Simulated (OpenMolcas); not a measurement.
# Pr²⁺ among point charges: CASSCF levels and susceptibility

How does a field of 7 point charges split the states of Pr²⁺, and what χT follows?

Program: OpenMolcas 26.06. Level of theory: state-averaged CASSCF, spin-orbit coupling by RASSI with atomic mean-field integrals. These are calculated values, not measurements, unless marked.

### 1 The system

```
Species                           : Pr²⁺ (praseodymium, Z = 59, 57 electrons)
Basis                             : ANO-RCC-VDZP [7s6p4d2f1g], 68 functions
Scalar Hamiltonian                : DKH2, point nucleus
Inactive shells                   : 1s 2s 2p 3s 3p 3d 4s 4p 4d 5s 5p
Active space                      : 3 electrons in 7 orbitals (4f)
Some configurations of this space : 4f³
Orbitals                          : optimised for the highest spin of each parity, averaged over all roots
```

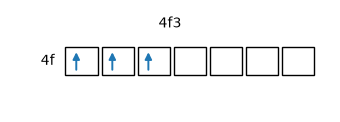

The shells outside the core, filled by Hund's rule for the drawing.

The ion sits among 7 point charges of -1 e arranged as a pentagonal bipyramid (D5h), 2.7 Å from the ion, with the axial distance 2.511 Å.

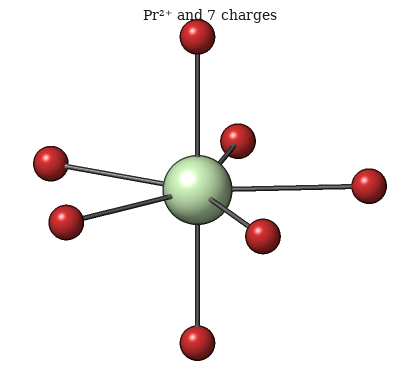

The ion and the point charges (red).

The work runs as a chain of OpenMolcas steps in one folder; each step below is one input file. Labels, J, g values, rates, χT and fits are worked out afterwards by a script from the matrices that RASSI stores.

### 2 Basis and integrals

File a.inp:

```
&GATEWAY
Coord
1

Pr 0.0 0.0 0.0
Basis=ANO-RCC-VDZP
Group=NoSym
NoMove
AngMom=0.0 0.0 0.0
AMFI
XField
7 Angstrom 0
2.700000 0.000000 0.000000 -1.000000
0.834346 2.567853 0.000000 -1.000000
-2.184346 1.587020 0.000000 -1.000000
-2.184346 -1.587020 0.000000 -1.000000
0.834346 -2.567853 0.000000 -1.000000
0.000000 0.000000 2.511000 -1.000000
0.000000 0.000000 -2.511000 -1.000000
&SEWARD
```

Launch:

```
$ OMP_NUM_THREADS=1 MOLCAS_MEM=2252 MOLCAS_PROJECT=a pymolcas a.inp > a.log
```

Output:

```text
Basis set label: PR.ANO-RCC...7S6P4D2F1G.

      Electronic valence basis set:
      ------------------
      Associated Effective Charge  59.000000 au
      Associated Actual Charge     59.000000 au
      Nuclear Model: Point charge

      Shell  nPrim  nBasis  Cartesian Spherical Contaminant
         s      25       7        X
         p      22       6        X
         d      15       4                 X
         f      11       2                 X
         g       4       1                 X
                  Relativistic Douglas-Kroll-Hess integrals:
                    - DKH order of Hamiltonian: 2
                    - DKH order of Properties : 0
                  Atomic mean-field integrals
```

### 3 Reference wave functions, quartets, 35 roots

File a.inp:

```
&RASSCF
FileOrb=start.orb
Symmetry=1
Spin=4
nActEl=3 0 0
Inactive=27
Ras2=7
CIRoot=35 35 1
SDav=35
CIMx=300
Iter=120 100
PrWF=0.3
OrbListing=Nothing
MaxOrb=0
>>> COPY $Project.JobIph JOB001
```

start.orb holds the contracted functions of the basis, ordered by shell, or the orbitals of the step before.

Output, cut to the lines that bear on the results:

```text
[...]
      Number of active orbitals                  7
[...]
      Spin quantum number                      1.5
[...]
      Active orbitals                            7
[...]
      Number of CSFs                            35
      Number of root(s) required                35
[...]
      Convergence after 14 iterations
[...]
      Natural orbitals and occupation numbers for root  1
      sym 1:   0.500000   0.499969   0.508994   0.000000   0.491006   0.500031   0.500000
      Natural orbitals and occupation numbers for root  2
      sym 1:   0.499969   0.500000   0.491006   0.000000   0.508994   0.500031   0.500000
      Natural orbitals and occupation numbers for root  3
      sym 1:   0.275157   0.671481   0.161867   0.782993   0.161865   0.671481   0.275157
::    RASSCF root number  1 Total energy:  -9232.01270560
::    RASSCF root number  2 Total energy:  -9232.01270560
::    RASSCF root number  3 Total energy:  -9232.01257857
[...]
::    RASSCF root number 27 Total energy:  -9231.92215607
::    RASSCF root number 28 Total energy:  -9231.92169112
::    RASSCF root number 29 Total energy:  -9231.92169112
::    RASSCF root number 30 Total energy:  -9231.92156983
```

### 4 Reference wave functions, doublets, 112 roots

File a.inp:

```
&RASSCF
FileOrb=start.orb
Symmetry=1
Spin=2
nActEl=3 0 0
Inactive=27
Ras2=7
CIRoot=112 112 1
SDav=112
CIMx=300
Iter=120 100
PrWF=0.3
OrbListing=Nothing
MaxOrb=0
CIOnly
>>> COPY $Project.JobIph JOB002
```

Launch:

```
$ OMP_NUM_THREADS=1 MOLCAS_MEM=2252 MOLCAS_PROJECT=a pymolcas a.inp > a.log
```

Output, cut to the lines that bear on the results:

```text
[...]
      Number of active orbitals                  7
[...]
      Spin quantum number                      0.5
[...]
      Active orbitals                            7
[...]
      Number of CSFs                           112
      Number of root(s) required               112
[...]
      Natural orbitals and occupation numbers for root  1
      sym 1:   0.385947   0.452076   0.452076   0.428572   0.447690   0.447690   0.385947
      Natural orbitals and occupation numbers for root  2
      sym 1:   0.385746   0.452564   0.452564   0.447024   0.447024   0.429332   0.385746
      Natural orbitals and occupation numbers for root  3
      sym 1:   0.410327   0.458503   0.407887   0.428447   0.407887   0.458503   0.428447
::    RASSCF root number  1 Total energy:  -9231.95708896
::    RASSCF root number  2 Total energy:  -9231.95705665
::    RASSCF root number  3 Total energy:  -9231.95705335
[...]
::    RASSCF root number 27 Total energy:  -9231.92802878
::    RASSCF root number 28 Total energy:  -9231.92766588
::    RASSCF root number 29 Total energy:  -9231.92766588
::    RASSCF root number 30 Total energy:  -9231.92760353
```

CIOnly: the orbitals of an earlier block are kept, and only the CI is solved.

### 5 State interaction with spin-orbit coupling

File a.inp:

```
&RASSI
NrOfJobIphs=2 35 96
1 2 3 4 5 6 7 8 9 10 11 12 13 14 15 16 17 18 19 20 21 22 23 24 25 26 27
28 29 30 31 32 33 34 35
1 2 3 4 5 6 7 8 9 10 11 12 13 14 15 16 17 18 19 20 21 22 23 24 25 26 27
28 29 30 31 32 33 34 35 36 37 38 39 40 41 42 43 44 45 46 47 48 49 50 51
52 53 54 55 56 57 58 59 60 61 62 63 64 65 66 67 68 69 70 71 72 73 74 75
76 77 78 79 80 81 82 83 84 85 86 87 88 89 90 91 92 93 94 95 96
IphNames
JOB001
JOB002
EJob
SpinOrbit
DIPRint=1.0
SOCoupling=1000.0
Subsets=2
Property=9
'ANGMOM' 1 'ANGMOM' 2 'ANGMOM' 3 'MLTPL  1' 1 'MLTPL  1' 2 'MLTPL  1' 3
'AMFI' 1 'AMFI' 2 'AMFI' 3
SOProperty=3
'ANGMOM' 1 'ANGMOM' 2 'ANGMOM' 3
```

Launch:

```
$ OMP_NUM_THREADS=1 MOLCAS_MEM=2252 MOLCAS_PROJECT=a pymolcas a.inp > a.log
```

Output, cut to the lines that bear on the results:

```text
SPIN-FREE ENERGIES:
  (Shifted by EMIN (a.u.) =      -9232.0127056041)
 SF State       Relative EMIN(au)   Rel lowest level(eV)    D:o, cm**(-1)      L_eff
     1             0.0000000000        0.0000000000              0.0000         6.0
     2             0.0000000000        0.0000000000              0.0000         6.0
     3             0.0001270302        0.0034566680             27.8799         6.0
     4             0.0001643217        0.0044714204             36.0644         6.0
     5             0.0001643227        0.0044714490             36.0647         6.0
     6             0.0003108408        0.0084584086             68.2217         6.0
     7             0.0003108408        0.0084584086             68.2217         6.0
     8             0.0005982983        0.0162805253            131.3113         6.0
     9             0.0005982983        0.0162805253            131.3113         6.0
    10             0.0009430148        0.0256607389            206.9678         6.0
[...]
Eigenvalues of complex Hamiltonian:
   -----------------------------------
  (Shifted by EMIN (a.u.) =      -9232.0127056041)
 SO State       Relative EMIN(au)   Rel lowest level(eV)    D:o, cm**(-1)     J-value
     1            -0.0123010098        0.0000000000              0.0000         4.5
     2            -0.0123010098        0.0000000000              0.0000         4.5
     3            -0.0122730646        0.0007604290              6.1333         1.7
     4            -0.0122730646        0.0007604290              6.1333         1.7
     5            -0.0121351119        0.0045143114             36.4104         4.3
     6            -0.0121351119        0.0045143114             36.4104         4.3
     7            -0.0118049676        0.0134979954            108.8687         3.8
     8            -0.0118049676        0.0134979954            108.8687         3.8
     9            -0.0115325802        0.0209100365            168.6508         3.1
    10            -0.0115325802        0.0209100365            168.6508         3.1
    11            -0.0056186909        0.1818351602           1466.5995         5.5
[...]
```

These steps took 45 s in all on 1 thread, shared host.

States without spin-orbit coupling:

```
  state  degeneracy  E (cm-1)  free-ion L (%)
quartet           2         0         I (100)
quartet           1        28         I (100)
quartet           2        36         I (100)
quartet           2        68         I (100)
quartet           2       131         I (100)
quartet           2       207         I (100)
quartet           1       221         I (100)
quartet           1       228         I (100)
doublet           1     12206         H (100)
doublet           1     12214         H (100)
doublet           1     12214         H (100)
doublet           2     12251         H (100)
doublet           2     12339         H (100)
doublet           2     12431         H (100)
doublet           2     12439         H (100)
quartet           1     12530         F (100)
quartet           2     12573         F (100)
quartet           2     12612         F (100)
quartet           1     12617         S (100)
quartet           2     12708         F (100)
doublet           2     16328          G (99)
doublet           1     16342         G (100)
doublet           2     16361          G (99)
doublet           2     16396          G (98)
```

With spin-orbit coupling:

| E (cm-1) | Degeneracy | 2S+1 | J | abs mJ (%) | g |
| --- | --- | --- | --- | --- | --- |
| 0.0 | 2 | 4 | 4.49 | 1/2 (100) | 0.75 3.63 3.63 |
| 6.1 | 2 | 4 | 4.49 | 9/2 (100) | 0.00 0.00 6.44 |
| 36.4 | 2 | 4 | 4.49 | 3/2 (100) | 0.00 0.00 2.27 |
| 108.9 | 2 | 4 | 4.49 | 5/2 (100) | 0.00 0.00 3.76 |
| 168.7 | 2 | 4 | 4.49 | 7/2 (100) | 0.00 0.00 5.15 |
| 1467 | 2 | 4 | 5.49 | 1/2 (100) | 0.96 5.76 5.76 |
| 1473 | 2 | 4 | 5.49 | 11/2 (100) | 0.12 0.12 10.48 |
| 1494 | 2 | 4 | 5.49 | 3/2 (100) | 0.00 0.00 2.87 |
| 1538 | 2 | 4 | 5.49 | 5/2 (100) | 0.00 0.00 4.80 |
| 1581 | 2 | 4 | 5.49 | 7/2 (100) | 0.00 0.00 6.79 |
| 1590 | 2 | 4 | 5.49 | 9/2 (100) | 0.11 0.11 8.78 |
| 3053 | 2 | 4 | 6.49 | 13/2 (100) | 0.00 0.00 14.30 |
| 3058 | 2 | 4 | 6.49 | 1/2 (100) | 1.09 7.73 7.73 |
| 3078 | 2 | 4 | 6.49 | 3/2 (100) | 0.00 0.00 3.27 |
| 3114 | 2 | 4 | 6.49 | 5/2 (100) | 0.00 0.00 5.47 |
| 3157 | 2 | 4 | 6.49 | 7/2 (100) | 0.00 0.00 7.70 |
| 3182 | 2 | 4 | 6.49 | 11/2 (96) | 2.07 2.07 11.42 |
| 3191 | 2 | 4 | 6.49 | 9/2 (96) | 2.07 2.07 9.15 |
| 4711 | 2 | 4 | 7.49 | 15/2 (100) | 0.00 0.00 17.97 |
| 4746 | 2 | 4 | 7.49 | 1/2 (100) | 1.18 9.58 9.58 |
| 4760 | 2 | 4 | 7.49 | 3/2 (100) | 0.00 0.00 3.55 |
| 4789 | 2 | 4 | 7.49 | 5/2 (100) | 0.00 0.00 5.91 |
| 4833 | 2 | 4 | 7.49 | 7/2 (100) | 0.00 0.00 8.29 |
| 4884 | 2 | 4 | 7.49 | 9/2 (100) | 0.38 0.38 10.70 |

The table of states holds 24 of 78 computed; the rest, higher up, is left out. Principal g values are given for doublets only; a zero marks a field direction without first-order Zeeman splitting.

Powder χT (cm³ K/mol): 0.91 at 2 K, 1.04 at 5 K, 1.19 at 10 K, 1.34 at 20 K, 1.49 at 50 K, 1.59 at 100 K, 1.63 at 150 K, 1.66 at 200 K, 1.68 at 250 K, 1.70 at 300 K.

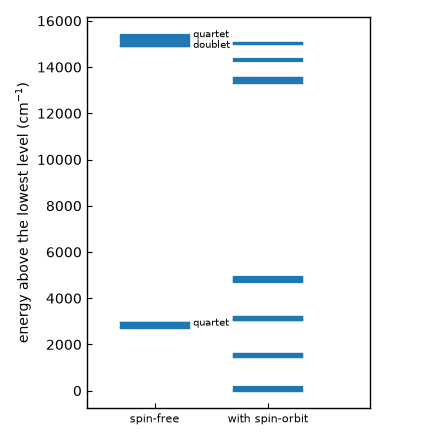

The states in the field without (left) and with (right) spin-orbit coupling.

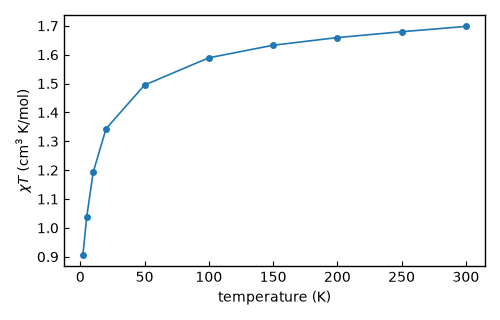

χT against temperature.

Stevens parameters of the J = 9/2 multiplet, 169 cm⁻¹ wide (cm⁻¹): B20 = 3.939e-01, B40 = -4.447e-02, B60 = -3.184e-04.

Orbitals of the lowest block (energies include the constant potential of the surroundings):

```csv
shell,space,energy (hartree),mean occupation,⟨r²⟩ (bohr²)
1s,inactive,-1548.0378,2.000,0.000755
2s,inactive,-252.4085,2.000,0.0124
2p,inactive,-225.8896,6.000,0.00995
3s,inactive,-55.4295,2.000,0.0840
3p,inactive,-46.7940,6.000,0.0840
3d,inactive,-34.4990,10.000,0.0717
4s,inactive,-10.9977,2.000,0.437
4p,inactive,-8.0674,6.000,0.493
4d,inactive,-3.7222,10.000,0.617
4f,RAS2,,3.000,1.52
5s,inactive,-0.8472,2.000,2.65
5p,inactive,-0.0474,6.000,3.54
```

### 6 Results

| quantity | value |
| --- | --- |
| method | CASSCF |
| spin-free ground state | quartet, 2-fold in its orbital part |
| first state of the same spin within the active space | quartet at 27.9 cm⁻¹ |
| lowest level | 2-fold, g = 0.75, 3.63, 3.63 |
| next level | 6.1 cm⁻¹ |
| χT at 300 K | 1.70 cm³ K/mol |
| effective moment at 300 K | 3.69 μB |

What this shows: The spin-free ground state (quartet) comes to 100 % from free-ion I terms and keeps the highest spin of the shell. The doublets rest on orbitals optimised for another spin in at least one step, which raises them against the optimised states. Not all states of the active space went into the spin-orbit step. High states of lower spin are left out of the spin-orbit mixing, and CASSCF puts spin-flip levels too high. Point charges carry no covalency, so the field is a model and not that of real ligands.
